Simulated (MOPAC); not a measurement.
**PM3 run of C9H10 (indan)**

What is the adiabatic ionisation energy of C9H10 (indan) at PM3? 

Program for the calculation: MOPAC 23.2.5.

4 further runs of the same task are left out: 4 set aside as unsound or not needed.

**The experiment to reproduce.**

CRC Handbook of Chemistry and Physics quotes, for the gas at 298.15 K: heat of formation 14.4 kcal/mol.

How close the calculation comes is told below.

### Step 1. Starting point

C9H10: 19 atoms, total charge 0, spin state singlet. As SMILES, `c1ccc2c(c1)CCC2`. All atoms were displaced at random from a relaxed shape. The run starts from this shape.

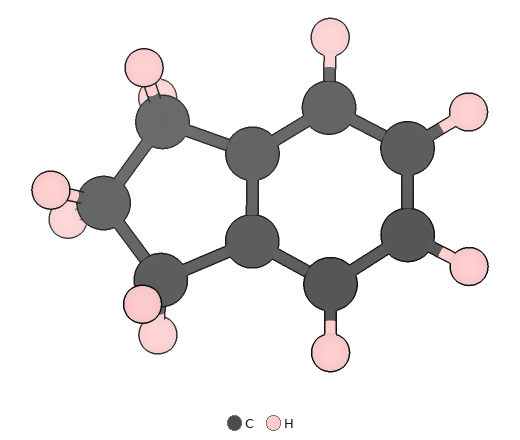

The structure, seen from a chosen angle (carbon dark grey, hydrogen pink).

### Step 2. A structure relaxation at PM3

calc.mop

```
PM3 GNORM=0.02 DISP PRECISE CYCLES=300 SINGLET GRADIENTS AUX(PRECISION=6) T=10M THREADS=1
C9H10

C 1.983676 1 0.793148 1 -1.370584 1
C 2.511370 1 0.335930 1 -0.197286 1
C 1.703676 1 -0.180660 1 0.815677 1
C 0.315802 1 -0.237633 1 0.568672 1
C -0.209862 1 0.241424 1 -0.608828 1
C 0.607088 1 0.730453 1 -1.583939 1
C -1.697114 1 0.094889 1 -0.649814 1
C -2.045326 1 -0.508112 1 0.728989 1
C -0.754331 1 -0.712387 1 1.525783 1
H 2.638633 1 1.189339 1 -2.134651 1
H 3.583230 1 0.368750 1 -0.046371 1
H 2.118753 1 -0.549318 1 1.738910 1
H 0.195807 1 1.097266 1 -2.547105 1
H -2.037659 1 -0.543227 1 -1.461982 1
H -2.161835 1 1.084002 1 -0.781451 1
H -2.753124 1 0.135697 1 1.299524 1
H -2.584466 1 -1.470908 1 0.591077 1
H -0.744926 1 -0.157883 1 2.440337 1
H -0.589730 1 -1.763639 1 1.769756 1
```

Run with:

```bash
$ mopac calc.mop
```

calc.out:

```text
MOPAC v23.2.5
PM3 CALCULATION RESULTS
[...]
 *  GNORM      - EXIT WHEN GRADIENT NORM DROPS BELOW 0.020
[...]
           Empirical Formula: C9 H10  =    19 atoms
      MOLECULAR POINT GROUP   :   C2v
[...]
 CYCLE:     1 TIME:   0.008 TIME LEFT: 10.00M  GRAD.:   126.575 HEAT:  14.83317
[...]
 CYCLE:    42 TIME:   0.004 TIME LEFT: 10.00M  GRAD.:     0.010 HEAT:  11.13126
[...]
     SCF FIELD WAS ACHIEVED
[...]
                              SUM =         11.13126 KCAL/MOL = FINAL HEAT OF FORMATION
          TOTAL ENERGY            =      -1220.60776 EV
          ELECTRONIC ENERGY       =      -6236.69571 EV
          CORE-CORE REPULSION     =       5016.08795 EV
          COSMO AREA              =        160.27 SQUARE ANGSTROMS
          COSMO VOLUME            =        157.49 CUBIC ANGSTROMS
          GRADIENT NORM           =          0.00988          =       0.00227 PER ATOM
          IONIZATION POTENTIAL    =          9.219035 EV
          HOMO LUMO ENERGIES (EV) =         -9.219  0.413
          NO. OF FILLED LEVELS    =         23
          MOLECULAR WEIGHT        =        118.1780         POINT GROUP:  C2v
[...]
              NET ATOMIC CHARGES AND DIPOLE CONTRIBUTIONS
  ATOM NO.   TYPE          CHARGE      No. of ELECS.   s-Pop       p-Pop
    1          C          -0.104663        4.1047     1.17905     2.92561
    2          C          -0.104662        4.1047     1.17905     2.92561
    3          C          -0.087805        4.0878     1.17203     2.91578
    4          C          -0.086246        4.0862     1.18650     2.89975
    5          C          -0.086241        4.0862     1.18650     2.89974
    6          C          -0.087801        4.0878     1.17203     2.91577
    7          C          -0.044899        4.0449     1.14840     2.89649
    8          C          -0.096321        4.0963     1.16636     2.92996
    9          C          -0.044904        4.0449     1.14840     2.89650
   10          H           0.100908        0.8991     0.89909
   11          H           0.100907        0.8991     0.89909
   12          H           0.105266        0.8947     0.89473
[...]
 DIPOLE           X         Y         Z       TOTAL
 POINT-CHG.    -0.429    -0.107     0.151     0.467
 HYBRID         0.016     0.004    -0.006     0.017
 SUM           -0.413    -0.103     0.145     0.449
[...]
 * JOB ENDED NORMALLY *
[...]
```

It took 0.34 s on 1 thread of Arm Neoverse N1, shared host.

Steps, from the record of the run:

```csv
step,energy from the first frame kept (eV),largest force (eV/Å)
0,0.0000,2.8706
2,-0.1311,1.0627
4,-0.1549,0.3804
6,-0.1585,0.0994
8,-0.1593,0.0921
10,-0.1598,0.0609
12,-0.1598,0.1252
14,-0.1601,0.0830
16,-0.1600,0.1334
18,-0.1602,0.0821
20,-0.1603,0.0473
22,-0.1604,0.0166
24,-0.1605,0.0301
26,-0.1605,0.0121
28,-0.1605,0.0071
30,-0.1605,0.0025
32,-0.1605,0.0035
34,-0.1605,0.0017
36,-0.1605,0.0011
38,-0.1605,0.0006
40,-0.1605,0.0004
41,-0.1605,0.0002
```

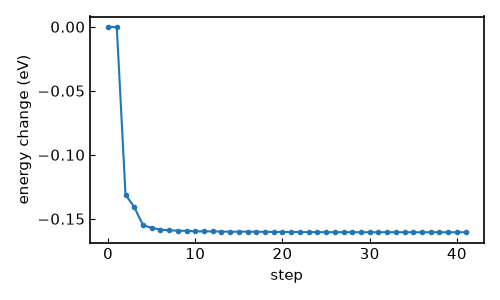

Energy along the run.

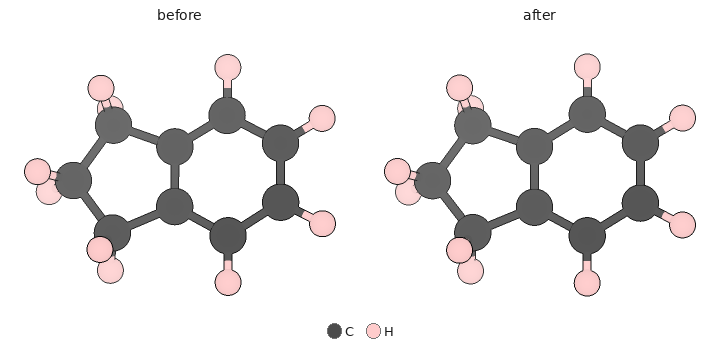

Before and after, at one scale.

After the run. Some bond lengths: C1–C2 1.390 Å, C2–C3 1.396 Å, C3–C4 1.385 Å, C4–C5 1.403 Å, C1–C6 1.396 Å, C5–C6 1.385 Å, C5–C7 1.492 Å, C7–C8 1.538 Å, C4–C9 1.492 Å, C8–C9 1.538 Å, C1–H10 1.095 Å, C2–H11 1.095 Å, C3–H12 1.094 Å, C6–H13 1.094 Å, C7–H14 1.106 Å, C7–H15 1.106 Å. Some angles: C1–C2–C3 120.8°, C2–C1–C6 120.8°, C2–C3–C4 118.5°, C3–C4–C5 120.7°, C3–C4–C9 128.1°, C5–C4–C9 111.1°, C4–C5–C6 120.7°, C4–C5–C7 111.1°, C6–C5–C7 128.1°, C1–C6–C5 118.5°.

### Step 3. The doublet cation: a structure relaxation at PM3

mol.mop

```
PM3 GNORM=0.05 CYCLES=300 UHF DOUBLET CHARGE=1 DISP THREADS=1 AUX(PRECISION=6)
C9H10

C      1.983687 +1     0.785423 +1    -1.382497 +1
C      2.518882 +1     0.326949 +1    -0.184033 +1
C      1.691941 +1    -0.182665 +1     0.818504 +1
C      0.326133 +1    -0.221592 +1     0.592911 +1
C     -0.214086 +1     0.241050 +1    -0.616872 +1
C      0.607110 +1     0.746516 +1    -1.610846 +1
C     -1.699220 +1     0.100188 +1    -0.631706 +1
C     -2.057778 +1    -0.517767 +1     0.730215 +1
C     -0.744763 +1    -0.717066 +1     1.505792 +1
H      2.647771 +1     1.181931 +1    -2.157386 +1
H      3.601095 +1     0.365120 +1    -0.022685 +1
H      2.112732 +1    -0.543566 +1     1.761903 +1
H      0.185480 +1     1.107174 +1    -2.553963 +1
H     -2.026602 +1    -0.536927 +1    -1.473956 +1
H     -2.186877 +1     1.081065 +1    -0.781930 +1
H     -2.751829 +1     0.134825 +1     1.289642 +1
H     -2.589451 +1    -1.477513 +1     0.600682 +1
H     -0.739215 +1    -0.158333 +1     2.459883 +1
H     -0.577815 +1    -1.777452 +1     1.770718 +1
```

Run with:

```bash
$ mopac mol.mop
```

mol.out:

```text
MOPAC v23.2.5
PM3 CALCULATION RESULTS
[...]
 *  GNORM      - EXIT WHEN GRADIENT NORM DROPS BELOW 0.050
[...]
           Empirical Formula: C9 H10  =    19 atoms
      MOLECULAR POINT GROUP   :   C2v
[...]
 CYCLE:     1 TIME:   0.016 TIME LEFT:  2.00D  GRAD.:   135.907 HEAT:  215.2023
[...]
 CYCLE:    30 TIME:   0.008 TIME LEFT:  2.00D  GRAD.:     0.040 HEAT:  211.3602
[...]
     SCF FIELD WAS ACHIEVED
[...]
                              SUM =        211.36017 KCAL/MOL = FINAL HEAT OF FORMATION
          TOTAL ENERGY            =      -1211.92501 EV
          ELECTRONIC ENERGY       =      -6211.10303 EV
          CORE-CORE REPULSION     =       4999.17802 EV
          COSMO AREA              =        160.47 SQUARE ANGSTROMS
          COSMO VOLUME            =        157.84 CUBIC ANGSTROMS
          GRADIENT NORM           =          0.04044          =       0.00928 PER ATOM
          IONIZATION POTENTIAL    =         14.776328 EV
          ALPHA SOMO LUMO (EV)    =        -14.776 -6.090
          BETA  SOMO LUMO (EV)    =        -15.206 -8.118
          NO. OF ALPHA ELECTRONS  =         23
          NO. OF BETA  ELECTRONS  =         22
          MOLECULAR WEIGHT        =        118.1780         POINT GROUP:  C2v
[...]
              NET ATOMIC CHARGES AND DIPOLE CONTRIBUTIONS
  ATOM NO.   TYPE          CHARGE      No. of ELECS.   s-Pop       p-Pop
    1          C           0.056257        3.9437     1.20221     2.74153
    2          C           0.058872        3.9411     1.20236     2.73877
    3          C          -0.137115        4.1371     1.18679     2.95033
    4          C           0.094428        3.9056     1.21496     2.69061
    5          C           0.096570        3.9034     1.21520     2.68823
    6          C          -0.136202        4.1362     1.18684     2.94937
    7          C          -0.099306        4.0993     1.15751     2.94180
    8          C          -0.100486        4.1005     1.16774     2.93275
    9          C          -0.098869        4.0989     1.15746     2.94141
   10          H           0.141481        0.8585     0.85852
   11          H           0.141310        0.8587     0.85869
   12          H           0.156481        0.8435     0.84352
[...]
 DIPOLE           X         Y         Z       TOTAL
 POINT-CHG.     1.256     0.317    -0.450     1.372
 HYBRID         0.131     0.034    -0.047     0.144
 SUM            1.387     0.351    -0.498     1.515
[...]
                    (S**2)  =    0.821280
[...]
 * JOB ENDED NORMALLY *
[...]
```

It took 0.34 s on 1 thread of Arm Neoverse N1, shared host.

Step by step:

```csv
step,energy from the first frame kept (eV),largest force (eV/Å)
0,0.0000,2.9813
2,-0.1420,0.8471
4,-0.1592,0.6038
6,-0.1651,0.1960
8,-0.1659,0.1525
10,-0.1661,0.1553
12,-0.1663,0.1117
14,-0.1665,0.0526
16,-0.1664,0.0584
18,-0.1664,0.0731
20,-0.1665,0.0371
22,-0.1666,0.0149
24,-0.1666,0.0046
26,-0.1666,0.0037
28,-0.1666,0.0013
29,-0.1666,0.0009
```

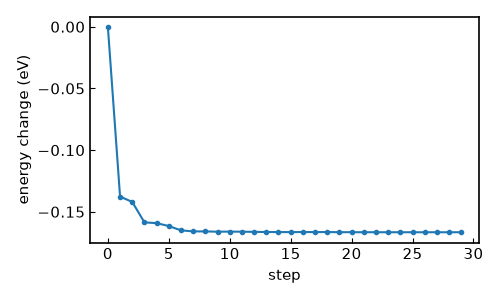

Energy along the run.

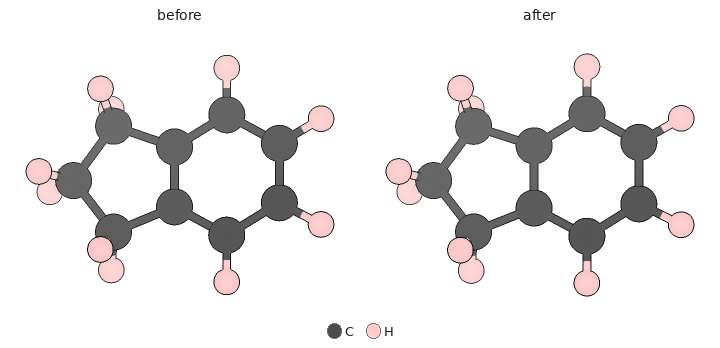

Before and after, at one scale.

After the run. Some bond lengths: C1–C2 1.439 Å, C2–C3 1.383 Å, C3–C4 1.396 Å, C4–C5 1.456 Å, C1–C6 1.382 Å, C5–C6 1.397 Å, C5–C7 1.470 Å, C7–C8 1.536 Å, C4–C9 1.471 Å, C8–C9 1.537 Å, C1–H10 1.100 Å, C2–H11 1.100 Å, C3–H12 1.099 Å, C6–H13 1.099 Å, C7–H14 1.112 Å, C7–H15 1.112 Å. Some angles: C1–C2–C3 121.1°, C2–C1–C6 121.1°, C2–C3–C4 118.5°, C3–C4–C5 120.4°, C3–C4–C9 129.4°, C5–C4–C9 110.2°, C4–C5–C6 120.4°, C4–C5–C7 110.3°, C6–C5–C7 129.4°, C1–C6–C5 118.5°.

### Step 4. Summary of results

Level: PM3.

| quantity | value |
| --- | --- |
| run 1, PM3: total energy at the end | -44.85651 Eh |
| run 1, PM3: dipole moment | 0.45 D |
| run 1, PM3: HOMO energy | -9.22 eV |
| run 1, PM3: LUMO energy | 0.41 eV |
| run 1, PM3: HOMO–LUMO gap | 9.63 eV |
| run 1, PM3: heat of formation | 11.1 kcal/mol |
| doublet cation: total energy at the end | -44.53742 Eh |
| doublet cation: HOMO energy (over α and β) | -14.78 eV |
| doublet cation: LUMO energy (over α and β) | -8.12 eV |
| doublet cation: heat of formation | 211.4 kcal/mol |
| doublet cation: ⟨S²⟩ | 0.821 |
| adiabatic ionisation energy (to the doublet cation, no zero-point term) | 8.683 eV |

**Reading.** The adiabatic ionisation energy (to the doublet cation, no zero-point term) is 8.68 eV (200 kcal/mol). The optimisation (run 1, PM3) took 41 steps and changed the energy by -0.161 eV. The measured heat of formation at 298 K is 14.4 kcal/mol (CRC Handbook of Chemistry and Physics); the method is off by -3.3 kcal/mol. The optimisation (doublet cation) took 29 steps and changed the energy by -0.167 eV.
